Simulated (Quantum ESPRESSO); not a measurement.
## Magnetic state of SrMn2As2 from several starts

Does SrMn2As2 prefer parallel or opposed moments, or none?

Method: PBE; plane waves with GBRV 1.5 PBE potentials, no spin-orbit coupling, in Quantum ESPRESSO 7.5.

The experiments to compare with:

“Antiferromagnetism in trigonal SrMn2As2 and CaMn2As2 single crystals” (2016, arxiv:1605.02052) quotes from earlier work for SrMn2As2, trigonal CaAl2Si2-type (companion study): moment (ordered moment per Mn, collinear AFM in ab plane) 3.6 μB [quoted from a companion neutron diffraction study].

This is a report of a sequence of runs, with most program output left out.

### Step 1. Starting point

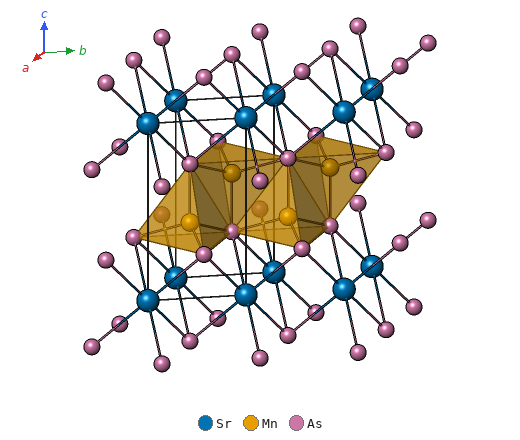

The cell as given, slightly off an axis (strontium blue, manganese orange, arsenic pink). 1×2×1 cells are drawn. Some periodic images of atoms are drawn too.

The cell comes from Materials Project 2023-11-01, a database of computed structures, and need not be the stable phase.

### Step 2. Start 1: ferro ++

The signs are those of the starting moments on the seeded atoms, the atoms that are given a moment.

Input file pw.in:

```
&CONTROL
  calculation = 'scf'
  prefix = 'pwscf'
  outdir = './tmp'
  pseudo_dir = './pseudo'
  disk_io = 'nowf'
/
&SYSTEM
  ibrav = 0
  celldm(1) = 8
  nat = 5
  ntyp = 3
  ecutwfc = 40
  ecutrho = 280
  nbnd = 38
  occupations = 'smearing'
  smearing = 'fd'
  degauss = 0.00734986
  nspin = 2
  starting_magnetization(1) = 0
  starting_magnetization(2) = 0.2333
  starting_magnetization(3) = 0
/
&ELECTRONS
  conv_thr = 1d-08
  electron_maxstep = 150
  mixing_beta = 0.3
/
ATOMIC_SPECIES
Sr     87.6200 sr_pbe_v1.uspp.F.UPF
Mn     54.9380 mn_pbe_v1.5.uspp.F.UPF
As     74.9216 as_pbe_v1.uspp.F.UPF
CELL_PARAMETERS alat
   0.9628886845732    0.0000000000000    0.0000000000000
  -0.4814443422984    0.8338860618582    0.0000000000000
   0.0000000000000    0.0000000000000    1.7365324055280
ATOMIC_POSITIONS crystal
Sr      0.0000000000    0.0000000000    0.0000000000
Mn      0.6666666700    0.3333333300    0.3876830000
Mn      0.3333333300    0.6666666700    0.6123170000
As      0.6666666700    0.3333333300    0.7179570000
As      0.3333333300    0.6666666700    0.2820430000
K_POINTS automatic
12 12 6 0 0 0
```

Launch:

```bash
$ OMP_NUM_THREADS=1 mpirun -n 4 pw.x -nk 4 -in pw.in > pw.out
```

Wall time 3.7 min (4 MPI ranks of Intel Xeon at 2.70GHz, shared host); peak memory 0.91 GiB; 14 min of CPU time.

Spin moment in the atom's sphere by atom:

```tsv
atom	spin moment in the atom's sphere (μB)
Sr1	0.01
Mn2	2.80
Mn3	2.80
As4	-0.09
As5	-0.09
```

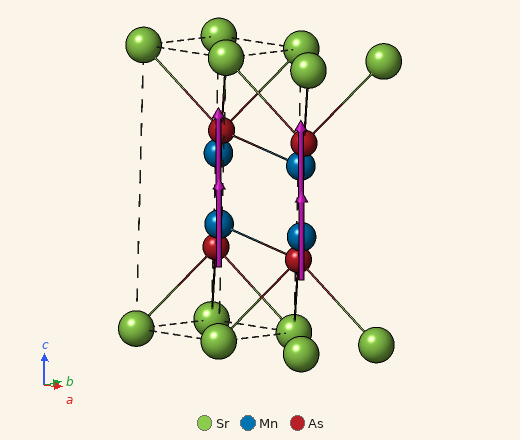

Spin moment in the atom's sphere as arrows, the longest 2.80 μB. Up and down stand for the sign. Arrows give size and sign along the axis of quantisation, drawn up and down the page. Bonds to atoms that aren't drawn are left out. 2×1×1 cells are drawn. Some periodic images of atoms are drawn too.

Numbers from this step:

```yaml
smearing_term_ts: 0.1522 eV
magnetization: 5.927 μB
absolute_magnetization: 6.53 μB
final_state: ferromagnetic
```

### Step 3. Run 2, typed as antiferro +−

Edit pw.in of step 2 so:

```diff
@@ -11,6 +11,6 @@
   nat = 5
-  ntyp = 3
+  ntyp = 4
   ecutwfc = 40
   ecutrho = 280
-  nbnd = 38
+  nbnd = 34
   occupations = 'smearing'
@@ -21,3 +21,4 @@
   starting_magnetization(2) = 0.2333
-  starting_magnetization(3) = 0
+  starting_magnetization(3) = -0.2333
+  starting_magnetization(4) = 0
 /
@@ -30,3 +31,4 @@
 Sr     87.6200 sr_pbe_v1.uspp.F.UPF
-Mn     54.9380 mn_pbe_v1.5.uspp.F.UPF
+Mn1    54.9380 mn_pbe_v1.5.uspp.F.UPF
+Mn2    54.9380 mn_pbe_v1.5.uspp.F.UPF
 As     74.9216 as_pbe_v1.uspp.F.UPF
@@ -38,4 +40,4 @@
 Sr      0.0000000000    0.0000000000    0.0000000000
-Mn      0.6666666700    0.3333333300    0.3876830000
-Mn      0.3333333300    0.6666666700    0.6123170000
+Mn1     0.6666666700    0.3333333300    0.3876830000
+Mn2     0.3333333300    0.6666666700    0.6123170000
 As      0.6666666700    0.3333333300    0.7179570000
```

It took 3.9 min on 4 MPI ranks; peak memory 0.88 GiB.

Spin moment in the atom's sphere by atom:

```tsv
atom	spin moment in the atom's sphere (μB)
Sr1	0.00
Mn2	3.33
Mn3	-3.33
As4	0.02
As5	-0.02
```

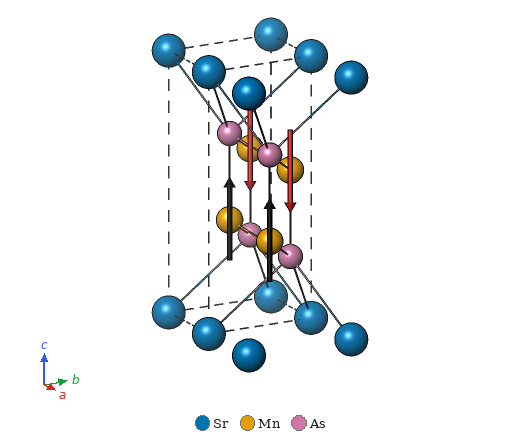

Spin moment in the atom's sphere as arrows, the longest 3.33 μB. Up and down stand for the sign. Arrows give size and sign along the axis of quantisation, drawn up and down the page. The two directions have two colours. Bonds to atoms that aren't drawn are left out. 2×1×1 cells are drawn. Some periodic images of atoms are drawn too.

Read from the output:

| Property | Result |
| --- | --- |
| smearing term TS | 0.07412 eV |
| magnetization | 0 μB |
| absolute magnetization | 7.687 μB |
| final state | antiferromagnetic |

### Step 4. Start 3: antiferro q=(0,0,1/2) +−−+

The cell is doubled to 10 atoms to hold this order. The wavevector q is in fractions of the reciprocal vectors of the crystal's primitive cell, as the cells of these inputs are built from it; moments change sign between cells as cos(2π q·R).

Input file pw.in:

```
&CONTROL
  calculation = 'scf'
  prefix = 'pwscf'
  outdir = './tmp'
  pseudo_dir = './pseudo'
  disk_io = 'nowf'
/
&SYSTEM
  ibrav = 0
  celldm(1) = 8
  nat = 10
  ntyp = 4
  ecutwfc = 40
  ecutrho = 280
  nbnd = 64
  occupations = 'smearing'
  smearing = 'fd'
  degauss = 0.00734986
  nspin = 2
  starting_magnetization(1) = 0
  starting_magnetization(2) = 0.2333
  starting_magnetization(3) = -0.2333
  starting_magnetization(4) = 0
/
&ELECTRONS
  conv_thr = 2d-08
  electron_maxstep = 150
  mixing_beta = 0.3
/
ATOMIC_SPECIES
Sr     87.6200 sr_pbe_v1.uspp.F.UPF
Mn1    54.9380 mn_pbe_v1.5.uspp.F.UPF
Mn2    54.9380 mn_pbe_v1.5.uspp.F.UPF
As     74.9216 as_pbe_v1.uspp.F.UPF
CELL_PARAMETERS alat
   0.9628886845732    0.0000000000000    0.0000000000000
  -0.4814443422984    0.8338860618582    0.0000000000000
   0.0000000000000    0.0000000000000    3.4730648110561
ATOMIC_POSITIONS crystal
Sr      0.0000000000    0.0000000000    0.0000000000
Sr      0.0000000000    0.0000000000    0.5000000000
Mn1     0.6666666700    0.3333333300    0.1938415000
Mn2     0.6666666700    0.3333333300    0.6938415000
Mn2     0.3333333300    0.6666666700    0.3061585000
Mn1     0.3333333300    0.6666666700    0.8061585000
As      0.6666666700    0.3333333300    0.3589785000
As      0.6666666700    0.3333333300    0.8589785000
As      0.3333333300    0.6666666700    0.1410215000
As      0.3333333300    0.6666666700    0.6410215000
K_POINTS automatic
12 12 3 0 0 0
```

Run time: 11 min. Hardware: 4 MPI ranks; peak memory 1.5 GiB.

Spin moment in the atom's sphere by atom:

```tsv
atom	spin moment in the atom's sphere (μB)
Sr1	0.01
Sr2	-0.01
Mn3	3.33
Mn4	-3.33
Mn5	-3.33
Mn6	3.33
As7	0.02
As8	-0.02
As9	-0.02
As10	0.02
```

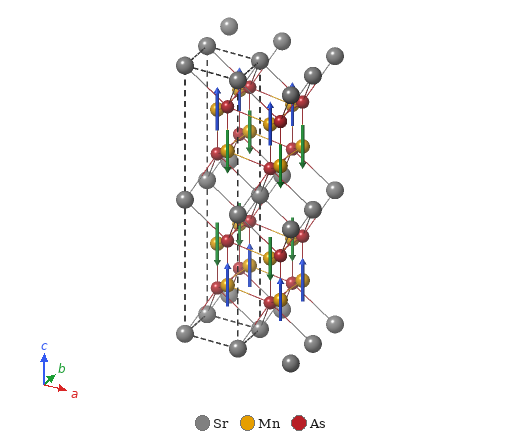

Spin moment in the atom's sphere as arrows, the longest 3.33 μB. Up and down stand for the sign. Arrows give size and sign along the axis of quantisation, drawn up and down the page. The two directions have two colours. Bonds to atoms that aren't drawn are left out. 2×2×1 cells are drawn. Some periodic images of atoms are drawn too.

This step gave:

- smearing term TS: 0.1444 eV
- magnetization: 0 μB
- absolute magnetization: 15.37 μB
- final state: antiferromagnetic

### Step 5. Run 4, typed as antiferro q=(0,0,1/2) +−+−

The cell is doubled to 10 atoms to hold this order.

Edit pw.in of step 4 so:

```diff
@@ -43,4 +43,4 @@
 Mn2     0.6666666700    0.3333333300    0.6938415000
-Mn2     0.3333333300    0.6666666700    0.3061585000
-Mn1     0.3333333300    0.6666666700    0.8061585000
+Mn1     0.3333333300    0.6666666700    0.3061585000
+Mn2     0.3333333300    0.6666666700    0.8061585000
 As      0.6666666700    0.3333333300    0.3589785000
```

Wall time 10 min (4 MPI ranks); peak memory 1.5 GiB; 40 min of CPU time.

Numbers from this step:

```yaml
smearing_term_ts: 0.2699 eV
magnetization: 0 μB
absolute_magnetization: 13.21 μB
final_state: antiferromagnetic
largest_moment: 2.828 μB
```

### Step 6. Start 5: no spin polarisation

Input file pw.in:

```
&CONTROL
  calculation = 'scf'
  prefix = 'pwscf'
  outdir = './tmp'
  pseudo_dir = './pseudo'
  disk_io = 'nowf'
/
&SYSTEM
  ibrav = 0
  celldm(1) = 8
  nat = 5
  ntyp = 3
  ecutwfc = 40
  ecutrho = 280
  nbnd = 34
  occupations = 'smearing'
  smearing = 'fd'
  degauss = 0.00734986
/
&ELECTRONS
  conv_thr = 1d-08
  electron_maxstep = 150
  mixing_beta = 0.3
/
ATOMIC_SPECIES
Sr     87.6200 sr_pbe_v1.uspp.F.UPF
Mn     54.9380 mn_pbe_v1.5.uspp.F.UPF
As     74.9216 as_pbe_v1.uspp.F.UPF
CELL_PARAMETERS alat
   0.9628886845732    0.0000000000000    0.0000000000000
  -0.4814443422984    0.8338860618582    0.0000000000000
   0.0000000000000    0.0000000000000    1.7365324055280
ATOMIC_POSITIONS crystal
Sr      0.0000000000    0.0000000000    0.0000000000
Mn      0.6666666700    0.3333333300    0.3876830000
Mn      0.3333333300    0.6666666700    0.6123170000
As      0.6666666700    0.3333333300    0.7179570000
As      0.3333333300    0.6666666700    0.2820430000
K_POINTS automatic
12 12 6 0 0 0
```

Elapsed: 82 s, on 4 MPI ranks; peak memory 0.6 GiB.

This step gave:

- smearing term TS: 0.2853 eV
- final state: non-magnetic (no spin polarisation)

### Step 7. The states side by side

An order is kept where moments of 0.15 μB or more survive with the typed signs; meshes match where a doubled cell samples the same k points as the first cell.

Orders:

```tsv
start	final state	typed order kept	energy over the lowest (meV a seeded atom)	largest site moment (μB)	net moment (μB a cell of the first run)	mesh matched	CPU time (s)
ferro ++	ferromagnetic	yes	263.7	2.801	5.927	yes	868.7
antiferro +-	antiferromagnetic	yes	0	3.325	0	yes	892.8
antiferro q=(0,0,1/2) +--+	antiferromagnetic	yes	9.431	3.332	0	yes	2533
antiferro q=(0,0,1/2) +-+-	antiferromagnetic	yes	240.1	2.828	0	yes	2417
no spin polarisation	non-magnetic	-	821.5	0	0	yes	325.6
```

### Step 8. Summary of results

```yaml
lowest_state_found: antiferromagnetic (from antiferro +-)
largest_site_moment: 3.33 μB
next_state_with_moments: antiferromagnetic, 9.43 meV a seeded atom higher
state_without_moments: 821 meV a seeded atom higher
```

What this shows: This is the lowest of 5 collinear or spinless starts, no proof of the ground state. A computed site moment is spin alone and hangs on the region that is counted: the program's spheres do not touch and miss the tail of the moment. Measured moments hold any orbital part as well, and belong to the order of the sample, which need not be the order of this run. Energies are free energies at an electronic temperature of 1160 K, which lowers moments and differences where the moments are itinerant.

Calculation against experiment:

| quantity | measured | in the sphere |
| --- | --- | --- |
| moment (Mn) (μB) | 3.6 | 3.33 (-7.6 %) |

Measured values from arxiv:1605.02052 (2016).

How well it matches: The moment is off by -7.6 %. No cell relaxation is part of this session.

[Logs and program files are shortened in this print: banners, set-up blocks, solver, clock and traceback lines can be left out without a mark of their own.]

[Logs are printed without paths, hosts, clocks, repeated set-up lines and the standing remarks that a program may print on its own settings, such as how far it seeks lower states.]

[Hosts, paths, dates, database ids (printed as entryN), source tags and the programs' standing remarks are cut or masked in the printed files.]

[Where a cell is said to come from a database of computed structures, the database is the Materials Project.]
